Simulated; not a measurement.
# Structure of KBr

KBr, cubic, space group Pm3̄m (No. 221), with a = 3.830 Å. The picture shows the structure after relaxing cell and atoms with LDA.

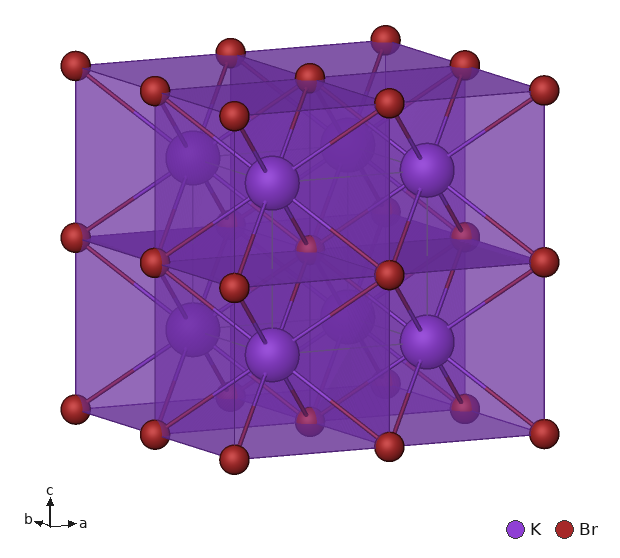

The K atoms sit inside the shaded polyhedra. Thin lines mark the conventional cell. Atoms beyond the cell are drawn where they complete the neighbours of those inside.

Around each K lie eight Br, at the corners of a regular cube, 3.32 Å away. The KBr₈ cubes share faces, edges and corners with one another. Each Br is bound to eight K. Taken together, the bonds run through the whole crystal in three dimensions.

With 1 formula unit in a cell of 56.2 Å³ the density is 3.52 g/cm³. This is not the usual form of KBr, which has the space group Fm3̄m.

Cost of the run (cell relaxation, LDA, KBr, 2 atoms, k-mesh 6×6×6, cutoff 420 eV): 0.87 s of wall time on 2 threads of Intel Xeon Platinum 8488C (Sapphire Rapids), shared host.
